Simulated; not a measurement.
**Magnetic state of VCl2O from several starts**

Aim: find out whether VCl2O carries moments, and which collinear order costs least.

Calculated with an electronic-structure code; LDA; plane-wave spin-polarised DFT, collinear, default PAW files, self-consistent single point.

In doubt: warnings of the run leave room for a lower electronic state (step 3), so energies may not be the lowest and differences between runs may mislead.

### 1. Set-up

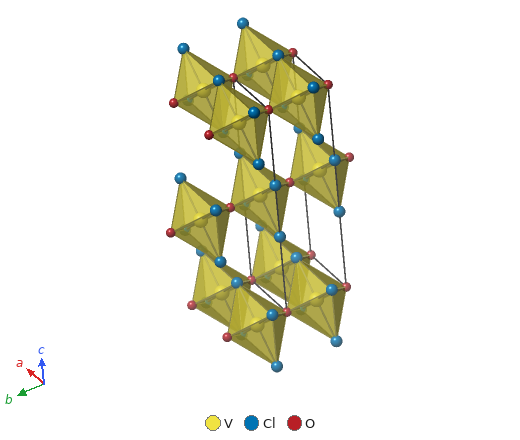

The cell as given, from a free direction (vanadium yellow, chlorine blue, oxygen red). 1×2×1 cells are drawn. This picture shows the conventional cell, with its axes. Some periodic images of atoms are drawn too.

Structure file:

```cif
data_structure
_symmetry_space_group_name_H-M 'Immm'
_symmetry_Int_Tables_number 71
_cell_length_a 3.5179
_cell_length_b 3.6422
_cell_length_c 13.0891
_cell_angle_alpha 90.000
_cell_angle_beta 90.000
_cell_angle_gamma 90.000
_cell_volume 167.71
loop_
_atom_site_label
_atom_site_type_symbol
_atom_site_symmetry_multiplicity
_atom_site_Wyckoff_symbol
_atom_site_fract_x
_atom_site_fract_y
_atom_site_fract_z
_atom_site_occupancy
V1 V 2 d 0.00000 0.50000 0.00000 1
Cl1 Cl 4 i 0.00000 0.00000 0.62718 1
O1 O 2 a 0.00000 0.00000 0.00000 1
```

### 2. Order 1, typed as ferro +

The density is converged from the given moments; the state reached depends on that start.

All moments start parallel, the simplest order.

Input file input.yaml:

```yaml
crystal:
  lattice:
    - [-1.758944, 1.82108, 6.544549]
    - [1.758944, -1.82108, 6.544549]
    - [1.758944, 1.82108, -6.544549]
  atoms:
    - { symbol: V, position: [0.5, 0.0, 0.5], spin: 2.0 }
    - { symbol: Cl, position: [0.627182, 0.627182, 0.0] }
    - { symbol: Cl, position: [0.372818, 0.372818, 0.0] }
    - { symbol: O, position: [0.0, 0.0, 0.0] }
magnetization:
  spin_polarized: true
kpoints:
  mp_grid: { grid: [12, 12, 12] }
hamiltonian:
  xc: lda
scf:
  occupations: { method: fermi_dirac, width: 0.1 }
checkpoint:
  write: ground.run
  compress: false
  write_wavefunctions: false
  write_every: 100000
```

The run is started by

```
$ dft run input.yaml --threads 2 --pin off --max-ram 5120MiB --backend cpu --events-out ev --progress --plain --runs-dir out
```

Numbers of over 12 decimals in the logs are rounded to 6 here.

What it wrote:

```text
basis.fft_grid_basis auto: the FFT boxes are laid along the combinations [[1, 0, 1], [0, 1, 1], [0, 0, 1]] of the cell's own vectors, 3.642, 3.518 and 7.017 Å long. The dense box has 25×24×48 points. Along the cell's own vectors, as sized, it would have 48×48×48, 3.84 times as many. Of the 8 symmetry operations that the crystal satisfies within crystal.symmetry.tolerance (time reversal apart; of a slab, those that ke [...]
Engine: dft, aarch64-unknown-linux-gnu
Pseudopotentials: kind: paw
Pseudopotential: V, paw, valence charge 13, recommended cutoff 420 eV (normal), V.paw
Pseudopotential: Cl, paw, valence charge 7, recommended cutoff 420 eV (normal), Cl.paw
Pseudopotential: O, paw, valence charge 6, recommended cutoff 420 eV (normal), O.paw
Functional definition: SPW92
  exchange = slater_x
  correlation = pw_c
Crystal: 4 atoms, lattice volume = 83.853 Å³
Basis set: ecut = 420 eV, 1639 PW (Γ), FFT grids on a1+a3, a2+a3, a3
Bands: 22, of which v1, the nominal top of the filled ones, is band 17 counted from 1 (16 counted from 0)
Symmetry: 8 space group operations
Space group: Immm (ITA 71), of the structure as read, at distance tolerance 4.4e-5 Å
Magnetic group: BNS 71.533 (UNI 631), of the structure as read, at distance tolerance 4.4e-5 Å
k-points: 280 of 1728
Non-local potential: V, projectors of the file, l = 0: 3, l = 1: 2, l = 2: 3, l = 3: 1
Non-local potential: Cl, projectors of the file, l = 0: 2, l = 1: 2, l = 2: 2
Non-local potential: O, projectors of the file, l = 0: 2, l = 1: 2, l = 2: 1
PAW form: soft (Blöchl's): semilocal exchange-correlation on the pseudo side does not see the compensation charge
PAW frozen core: V, regenerated for the run's functional, and the local potential with it (the file was generated under x = pbe(κ = 0.804, μ = 0.219515), c = pbe(β = 0.066725))
PAW frozen core: Cl, regenerated for the run's functional, and the local potential with it (the file was generated under x = pbe(κ = 0.804, μ = 0.219515), c = pbe(β = 0.066725))
PAW frozen core: O, regenerated for the run's functional, and the local potential with it (the file was generated under x = pbe(κ = 0.804, μ = 0.219515), c = pbe(β = 0.066725))
PAW one-centre angular grid: V, 590 points (default); XC on 64 Gauss nodes
PAW one-centre angular grid: Cl, 110 points (default); XC on 64 Gauss nodes
PAW one-centre angular grid: O, 110 points (default); XC on 64 Gauss nodes
Initial density: superposition of atomic densities (chi_scale 0.1, normalization cell, long waves kept (reshape's long-wave potential 0.11 eV rms))
Starting moments: Σ|m| = 2 μB on 1 of 4 sites
Initial wavefunctions: pseudopotential atomic-orbital guess
Functional: x = slater, c = lda
SCF iter   1: F=—  HF=-5508.105522 eV  |F-HF|=—  |Δ(HF+E_count)|=         —  Δρ=3.54e-2 (↑2.84e-2 ↓3.54e-2)  dr2=2.70e0  dr2_m=5.11e-1  M=0.995 μB ∫|m|=1.271 μB  β_m=0.30  ethr=3.10e-3  ⟨swp⟩=5.9  Hψ=56429  notcnv=0
Mixer restart at iter 1: flushing history
preconditioner: auto → Kerker (q_TF=auto, 2.336 Å⁻¹)  [metal: Δε(μ)=0.015 eV  Ē_g=9.202 eV  σ=0.100 eV  W_gap=0.04  n_scr=20 (ndim 8)  ℏωp=20.3 eV  f_vac=0.137  D(μ)=1.95/eV (n_scr^D=12)]
spin=Collinear: Kerker preconditioning applied to the charge; magnetization (m = ρ↑ − ρ↓) channel mixes plain (no charge-response kernel on spin).
SCF iter   2: F=—  HF=-5507.848147 eV  |F-HF|=—  |Δ(HF+E_count)|=   2.57e-1  Δρ=2.57e-2 (↑2.04e-2 ↓2.57e-2)  dr2=1.67e0  dr2_m=2.57e-1  M=0.996 μB ∫|m|=1.285 μB  β_m=0.65  ethr=3.10e-3  ⟨swp⟩=2.0  Hψ=18344  notcnv=0
SCF iter   3: F=—  HF=-5507.504621 eV  |F-HF|=—  |Δ(HF+E_count)|=   3.44e-1  Δρ=9.01e-3 (↑9.01e-3 ↓7.94e-3)  dr2=3.84e-1  dr2_m=2.08e-3  M=0.993 μB ∫|m|=1.270 μB  β_m=0.59  ethr=3.10e-3  ⟨swp⟩=2.9  Hψ=23735  notcnv=0
SCF iter   4: F=—  HF=-5507.456720 eV  |F-HF|=—  |Δ(HF+E_count)|=   4.79e-2  Δρ=3.11e-3 (↑3.11e-3 ↓2.85e-3)  dr2=9.06e-2  dr2_m=7.85e-4  M=0.995 μB ∫|m|=1.285 μB  β_m=0.79  ethr=1.16e-3  ⟨swp⟩=2.0  Hψ=19224  notcnv=0
SCF iter   5: F=—  HF=-5507.453438 eV  |F-HF|=—  |Δ(HF+E_count)|=         —  Δρ=1.62e-3 (↑1.62e-3 ↓1.55e-3)  dr2=2.08e-2  dr2_m=1.86e-5  M=0.995 μB ∫|m|=1.274 μB  β_m=0.79  ethr=2.74e-4  ⟨swp⟩=2.5  Hψ=19176  notcnv=0
Mixer restart at iter 5: flushing history
SCF iter   6: F=—  HF=-5507.452570 eV  |F-HF|=—  |Δ(HF+E_count)|=   8.68e-4  Δρ=1.20e-3 (↑1.20e-3 ↓8.83e-4)  dr2=1.08e-2  dr2_m=8.42e-5  M=0.995 μB ∫|m|=1.281 μB  β_m=0.85  ethr=6.30e-5  ⟨swp⟩=2.1  Hψ=19969  notcnv=0
SCF iter   7: F=—  HF=-5507.452295 eV  |F-HF|=—  |Δ(HF+E_count)|=   2.75e-4  Δρ=5.45e-4 (↑5.45e-4 ↓5.31e-4)  dr2=5.49e-3  dr2_m=1.00e-6  M=0.995 μB ∫|m|=1.280 μB  β_m=0.93  ethr=3.28e-5  ⟨swp⟩=2.2  Hψ=19715  notcnv=0
SCF iter   8: F=—  HF=-5507.451605 eV  |F-HF|=—  |Δ(HF+E_count)|=   6.90e-4  Δρ=1.85e-4 (↑1.70e-4 ↓1.85e-4)  dr2=5.11e-4  dr2_m=1.67e-6  M=0.995 μB ∫|m|=1.282 μB  β_m=0.96  ethr=1.66e-5  ⟨swp⟩=2.1  Hψ=16922  notcnv=0
SCF iter   9: F=—  HF=-5507.451547 eV  |F-HF|=—  |Δ(HF+E_count)|=   5.76e-5  Δρ=2.68e-4 (↑2.68e-4 ↓1.60e-4)  dr2=1.60e-4  dr2_m=2.69e-6  M=0.995 μB ∫|m|=1.281 μB  β_m=0.98  ethr=1.55e-6  ⟨swp⟩=2.0  Hψ=17772  notcnv=0
SCF iter  10: F=—  HF=-5507.451566 eV  |F-HF|=—  |Δ(HF+E_count)|=   1.91e-5  Δρ=3.64e-5 (↑3.64e-5 ↓2.66e-5)  dr2=3.14e-6  dr2_m=4.33e-8  M=0.995 μB ∫|m|=1.281 μB  β_m=0.98  ethr=4.85e-7  ⟨swp⟩=2.5  Hψ=20343  notcnv=0
SCF iter  11: F=—  HF=-5507.451567 eV  |F-HF|=—  |Δ(HF+E_count)|=   2.64e-7  Δρ=1.05e-5 (↑1.05e-5 ↓9.81e-6)  dr2=3.91e-7  dr2_m=7.48e-10  M=0.995 μB ∫|m|=1.281 μB  β_m=0.99  ethr=9.51e-9  ⟨swp⟩=2.1  Hψ=20058  notcnv=0
SCF iter  12: F=—  HF=-5507.451567 eV  |F-HF|=—  |Δ(HF+E_count)|=   1.13e-7  Δρ=4.20e-6 (↑4.20e-6 ↓3.95e-6)  dr2=3.98e-8  dr2_m=1.01e-9  M=0.995 μB ∫|m|=1.281 μB  β_m=0.95  ethr=1.19e-9  ⟨swp⟩=2.0  Hψ=19384  notcnv=0
SCF iter  13: F=-5507.451567 eV  HF=-5507.451567 eV  |F-HF|=1.62e-8  |Δ(HF+E_count)|=   1.39e-8  Δρ=2.58e-6 (↑2.58e-6 ↓2.01e-6)  dr2=2.08e-8  dr2_m=1.10e-10  M=0.995 μB ∫|m|=1.281 μB  ethr=1.21e-10  ⟨swp⟩=1.0  Hψ=35338  notcnv=0
SCF 1 converged in 13 iterations: F = -5507.451567 eV  dr2 = 2.08e-8
  greatest PAW one-centre occupation: 1.000 electrons in one spin orbital (limit 2), on the V atom at site 0 (counted from 0), in its partial waves of l = 0
SCF converged after 13 iterations
Magnetization: 0.9952 μB (16.9976 up, 16.0024 down)
Absolute magnetization: 1.2808 μB (∫|ρ↑−ρ↓|, with the PAW one-centre terms)
Spin contamination: 0.0200 ħ² per cell (⟨S²⟩ above its minimum at these occupations)
Per-site moments (μB) at R_I (Å): [(0.780504, 0.7511955), (-0.00981504, 0.998991), (-0.00981504, 0.998991), (-0.090826, 0.7511955)]
Free energy (F): -5507.451567 eV
Harris-Foulkes:  -5507.451567 eV  (|F-HF|=1.62e-8)
Internal energy: -5507.387847 eV  (E = F + TS)
E sigma→0 (E₀):  -5507.419707 eV
Entropy (-TS):   -0.063720 eV (-15.930 meV/atom)
Fermi energy:    3.580429 eV
--- Per-component energies (eV) ---
  E_band       = -399.311676
  E_kinetic    = 823.981348
  E_local      = -3437.982964  (includes V_loc(G=0)·N_el)
  E_nonlocal   = 66.020283
  E_hartree    = 1435.663440
  E_xc         = -409.905474
  E_vxc        = -496.084670  (∫ρ·V_xc dr)
  E_paw        = -2455.928277  (= ΣΔE_a)
  E_vpaw       = -226.580034  (= ΣTr[D̂ρ^β])
  E_aug_tail   = 0.002875  (compensation charges beyond the density's cutoff)
  E_ewald      = -1530.063133
  E_core_change = 0.824055  (= ΣΔE_core)
  E_smearing   = -0.063720  (= −TS)
  E_closure    = 0.000000  (closes the sum)
  Σ components = -5507.451567   (vs F -5507.451567, Δ=0.00e0)
```

Run time: 34 s. Hardware: 2 threads of Arm Neoverse V1, shared host; peak memory 0.9 GiB.

Site moment by atom:

```csv
atom,site moment (μB)
V1,0.781
Cl2,-0.010
Cl3,-0.010
O4,-0.091
```

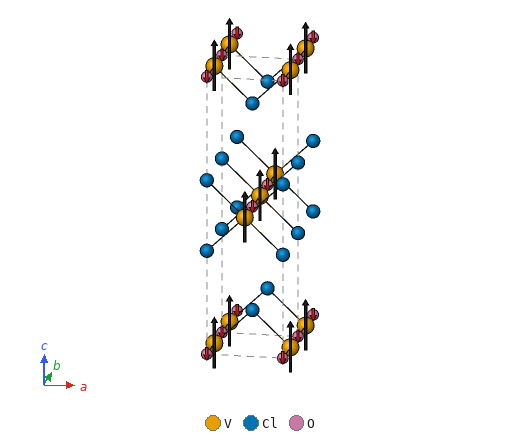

Site moment as arrows, the longest 0.781 μB. Up and down stand for the sign. Arrows give size and sign along the axis of quantisation, drawn up and down the page. Each arrow also spans its atom, so small moments look longer than they are. The two directions have two colours. 1×2×1 conventional cells are drawn. Some periodic images of atoms are drawn too.

The run ends ferromagnetic, with moments up to 0.781 μB.

### 3. Run 2 (antiferro q=(0,0,1/2) +−)

Wavevectors q are in fractions of the reciprocal vectors of the first cell as typed.

Now an order with opposed moments, at the same cutoff and smearing.

This order needs a doubled cell of 8 atoms.

input.yaml, the sections that differ from step 2:

```yaml
crystal:
  lattice:
    - [-1.758944, 1.82108, 6.544549]
    - [1.758944, -1.82108, 6.544549]
    - [3.517888, 3.64216, -13.089098]
  atoms:
    - { symbol: V, position: [0.5, 0.0, 0.25], spin: 2.0 }
    - { symbol: V, position: [0.5, 0.0, 0.75], spin: -2.0 }
    - { symbol: Cl, position: [0.627182, 0.627182, 0.0] }
    - { symbol: Cl, position: [0.627182, 0.627182, 0.5] }
    - { symbol: Cl, position: [0.372818, 0.372818, 0.0] }
    - { symbol: Cl, position: [0.372818, 0.372818, 0.5] }
    - { symbol: O, position: [0.0, 0.0, 0.0] }
    - { symbol: O, position: [0.0, 0.0, 0.5] }
kpoints:
  mp_grid: { grid: [12, 12, 6] }
# magnetization, hamiltonian, scf, checkpoint: as in step 2
```

What it wrote:

```text
[...]
Crystal: 8 atoms, lattice volume = 167.707 Å³
Basis set: ecut = 420 eV, 3293 PW (Γ), FFT grids on a1+a2+a3, a2, −a1+a2
Bands: 43, of which v1, the nominal top of the filled ones, is band 33 counted from 1 (32 counted from 0)
Symmetry: 4 space group operations
[...]
k-points: 242 of 864
[...]
Starting moments: Σ|m| = 4 μB on 2 of 8 sites
Starting magnetic order: antiferromagnet; a translation exchanges its spin sublattices: spin-degenerate at every k-point
[...]
SCF iter   1: F=—  HF=-11016.285859 eV  |F-HF|=—  |Δ(HF+E_count)|=         —  Δρ=3.66e-2 (↑3.66e-2 ↓3.66e-2)  dr2=5.29e0  dr2_m=1.50e0  M=0.000 μB ∫|m|=2.034 μB  β_m=0.30  ethr=3.10e-3  ⟨swp⟩=7.0  Hψ=43686  notcnv=0
[...]
SCF iter  13: F=-11014.874631 eV  HF=-11014.874631 eV  |F-HF|=7.69e-10  |Δ(HF+E_count)|=   8.41e-9  Δρ=5.44e-7 (↑5.44e-7 ↓5.44e-7)  dr2=2.51e-9  dr2_m=7.53e-13  M=0.000 μB ∫|m|=1.924 μB  ethr=1.52e-10  ⟨swp⟩=1.0  Hψ=22037  notcnv=0
SCF 1 converged in 13 iterations: F = -11014.874631 eV  dr2 = 2.51e-9
[...]
WARN: an SCF from ferromagnetic starting moments (-2.00, -2.00, 0.00, 0.00, 0.00, 0.00, 0.00, 0.00 Bohr magnetons, atom by atom) was not made, by what the run has read of turns of its moments that order reads lower: the deck asks for what bars it, or types moments that do (magnetization.spin_polarized, in the input reference, names some of the keys), or the run goes by scf.lower_state_search: light, the default, which as a rule tries one only behind a close that has lost an order of both signs, or on which an open d or half-filled 4f shell of a PAW file has lost a moment that was set nearer to Hund's than to what is left; [rest of the remark cut]
SCF converged after 13 iterations
Magnetization: 0.0000 μB (33.0000 up, 33.0000 down)
Absolute magnetization: 1.9198 μB (∫|ρ↑−ρ↓|, with the PAW one-centre terms)
[...]
Per-site moments (μB) at R_I (Å): [(0.627607, 0.7511955), (-0.627607, 0.751195), (-4.344570952810215e-18, 0.998991), (1.5170499051667428e-17, 0.998991), (3.667006468116594e-17, 0.998991), (-3.8452347733642096e-17, 0.998991), (-4.788975833788655e-17, 0.751195), (4.875610592489002e-17, 0.7511955)]
Free energy (F): -11014.874631 eV
[...]
Internal energy: -11014.750634 eV  (E = F + TS)
E sigma→0 (E₀):  -11014.812632 eV
Entropy (-TS):   -0.123998 eV (-15.500 meV/atom)
Fermi energy:    3.610859 eV
[...]
```

It took 93 s on 2 threads; peak memory 1.9 GiB; 3.1 min of CPU time.

Site moment by atom:

```csv
atom,site moment (μB)
V1,0.628
V2,-0.628
Cl3,0.000
Cl4,0.000
Cl5,0.000
Cl6,0.000
O7,0.000
O8,0.000
```

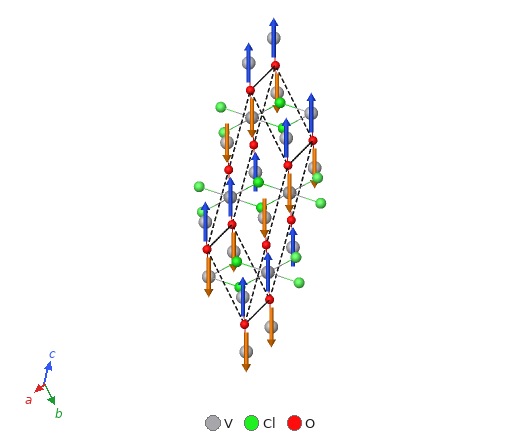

Site moment as arrows, the longest 0.628 μB. Up and down stand for the sign. Arrows give size and sign along the axis of quantisation, drawn up and down the page. The two directions have two colours. Some periodic images of atoms are drawn too.

The run ends antiferromagnetic, with moments up to 0.628 μB, 3.56 meV an atom above the first run in free energy.

(Part 1 of 2 ends here.)

[Logs and program files are shortened in this print: banners, set-up blocks, solver, clock and traceback lines can be left out without a mark of their own.]

[Logs are printed without paths, hosts, clocks, repeated set-up lines and the standing remarks that a program may print on its own settings, such as how far it seeks lower states.]

[Hosts, paths, dates, database ids (printed as entryN), source tags and the programs' standing remarks are cut or masked in the printed files.]

[Where a cell is said to come from a database of computed structures, the database is the Materials Project.]
